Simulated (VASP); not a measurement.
# Bands of Mg₂Ge along high-symmetry lines

Mg₂Ge in the cubic space group Fm3̄m; a = 6.369 Å. The plot shows bands calculated in VASP with the TB-mBJ functional and spin–orbit coupling (a plane-wave cutoff of 360 eV and 6 × 6 × 6 k-points). Dots are the computed points. Zero is the top of the valence band.

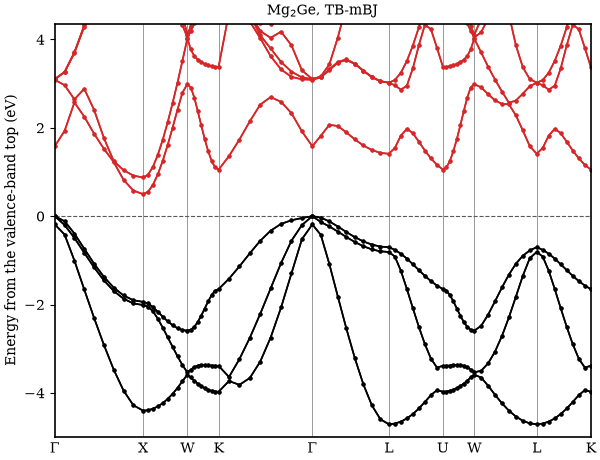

## Read from the plot

1. Where on the path is the highest filled state?
2. Where is the bottom of the conduction band?
3. Is the gap on this path direct, and how large is it?

## Answers

1. At Γ.
2. At X.
3. Indirect, 0.50 eV; the smallest vertical gap is 1.58 eV.

Run time: 63 s on 4 MPI ranks of Intel Xeon Platinum 8559C (Emerald Rapids), shared host (VASP, SCF and bands, TB-mBJ, spin-orbit, Mg2Ge, 3 atoms, k-mesh 6×6×6, cutoff 360 eV).
